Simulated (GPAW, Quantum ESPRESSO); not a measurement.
The Ge K edge of atom 2 in GeSe (Fm-3m), with 6 Se at 2.81 Å (octahedral, site symmetry m-3m), was computed in 2 ways: excited-electron core hole (neutral cell) and no core hole. Program and functional: Quantum ESPRESSO XSpectra, LDA, Lorentzian half width 0.98 eV up to 4 eV, rising linearly to 1.75 eV at 25 eV (not a setting of the program: the run's 0.4 eV curve was folded afterwards with a further Lorentzian); cells of 2 and 8 atoms (the run without a hole in the smaller).

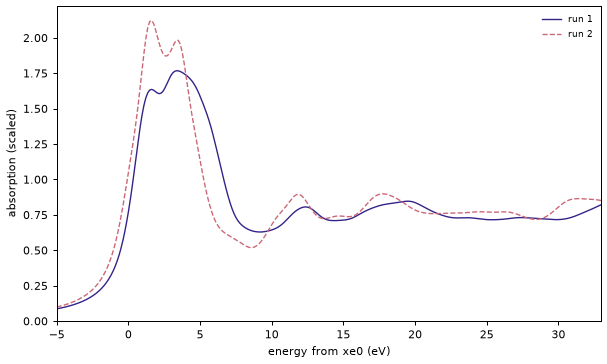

Each run is counted from its own lowest empty level or Fermi level and scaled to a mean of 1 over its first 20 eV.

Q: Which run is which?

Run 1: no core hole (area from −2 to 6 eV 10.1, main maxima 1.6 eV (1.64), 3.3 eV (1.77), 12.3 eV (0.81) and 19.5 eV (0.85)). Run 2: excited-electron core hole (neutral cell) (area from −2 to 6 eV 10.7, main maxima 1.6 eV (2.12), 3.3 eV (1.98), 11.9 eV (0.89) and 17.8 eV (0.90)). With each curve scaled to its own mean, the area from −2 to 6 eV with the hole is 10.7 against 10.1, and the centre of weight from −1 to 20 eV moves by -0.2 eV (first and strongest maxima below 20 eV: 1.6 eV (1.64), 3.3 eV (1.77) and 19.5 eV (0.85) without the hole, 1.6 eV (2.12), 3.3 eV (1.98) and 17.8 eV (0.90) with it); the shape changes all the same, by 19 % r.m.s.

Wall times in the study that this comes from, which may hold more runs than are used here (LDA, GeSe, cutoff 40 Ry), all on 4 MPI ranks of Arm Neoverse V2, shared host:

| program | run | atoms | k-mesh | core hole | wall time |
| --- | --- | --- | --- | --- | --- |
| Quantum ESPRESSO's pw.x | SCF | 2 | 8×8×8 | – | 1.5 s |
| Quantum ESPRESSO's xspectra.x | absorption spectrum | 2 | 7×7×7 | – | 8.2 s |
| Quantum ESPRESSO's pw.x | SCF | 8 | 5×5×5 | XCH | 7 s |
| Quantum ESPRESSO's xspectra.x | absorption spectrum | 8 | 4×4×4 | XCH | 16 s |

Each time is that of one step. Some steps read the files of earlier runs, which need not all be listed here.

[Hosts, paths, dates, database ids (printed as entryN), source tags and the programs' standing remarks are cut or masked in the printed files.]

[Lists of maxima count a maximum above −3 eV only where it reaches 4 % of the highest in the window and stands out from its surroundings by 2 % of it (1.5 % where it reaches 55 %); shoulders and weaker maxima are passed over, and of the rest the first, up to two pre-edge ones and the few strongest are named.]

[This study's Quantum ESPRESSO runs used version 7.5.]
